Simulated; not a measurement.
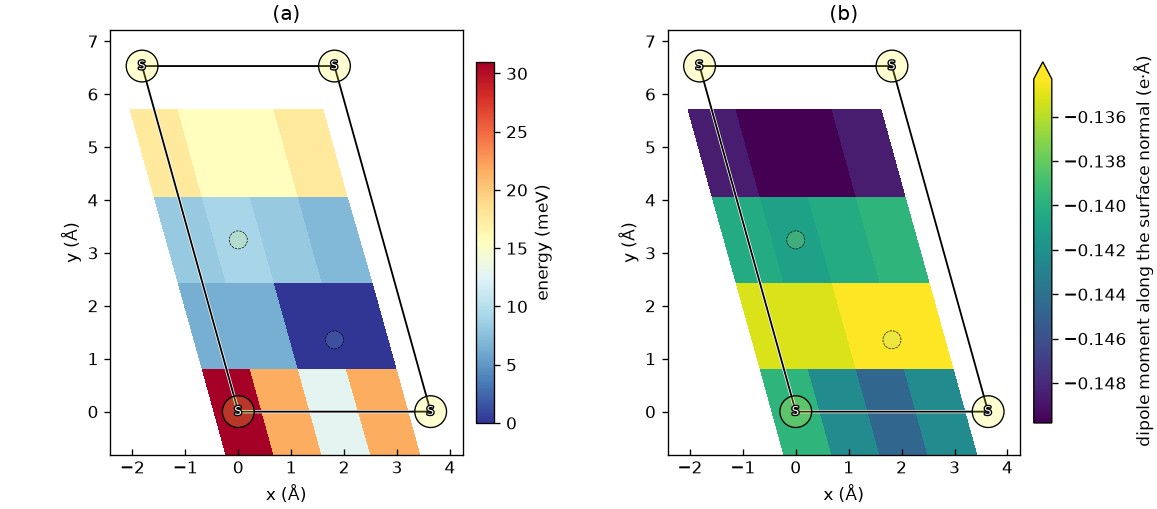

CO on a ZrS₂(011) slab cut from the P-3m1 phase, its upper half relaxed before the scan (6 atoms of substrate and one adsorbate in a 1 × 1 cell). 
- CO (O end down) is moved over the surface cell at a fixed height above a rigid substrate; the origin of the map has the adsorbate above S6; the height is held at 3.40 Å.
- Places are given modulo a cell vector. The map is drawn in real space over the plane of the surface.
- Grid: 4 × 4 points; 10 points were computed and 6 follow by symmetry.
- All energies are given in meV relative to the lowest grid point.
- With one adsorbate in each 1 × 1 cell, its nearest image is 3.6 Å away, so neighbouring adsorbates interact. At a fixed height the lowest place need not be the adsorption site.
- These are results of an electronic-structure code, DFT PBE+D3(BJ), scalar-relativistic, plane waves, PAW, not measurements. Settings: cutoff 420 eV, k-mesh 8×4×1, gaussian smearing 0.05 eV, no spin polarisation.

Panel (a) is the energy; panel (b) is the computed dipole moment along the surface normal, in e·Å.

In the figure: one coloured cell a grid point, labelled circles for the atoms of the top layer and small ones for the second layer, the outline of one cell of the plane.

Question: How does the dipole moment along the surface normal vary over the map, and what is it at the lowest grid point?

Answer: It runs from −0.15 e·Å at (1/4, 3/4) of the cell vectors to −0.13 e·Å at (2/4, 1/4) of the cell vectors. At the lowest grid point, (2/4, 1/4) of the cell vectors, it is −0.13 e·Å.

```csv
"second ↓, first →",0/4,1/4,2/4,3/4
3/4,−0.15,−0.15,−0.15,−0.15
2/4,−0.14,−0.14,−0.14,−0.14
1/4,−0.14,−0.14,−0.13,−0.13
0/4,−0.14,−0.14,−0.14,−0.14
```

PAW datasets: the set soft_1.

Run time: the run behind this (8 atoms in its input) needed 9.4 min of wall time on one thread of Arm Neoverse V1. Command: `dft run input.yaml --threads 1 --pin off --max-ram 3072MiB --backend cpu --events-out ev --progress --plain --runs-dir out`. The host was shared, and the program was a development build.
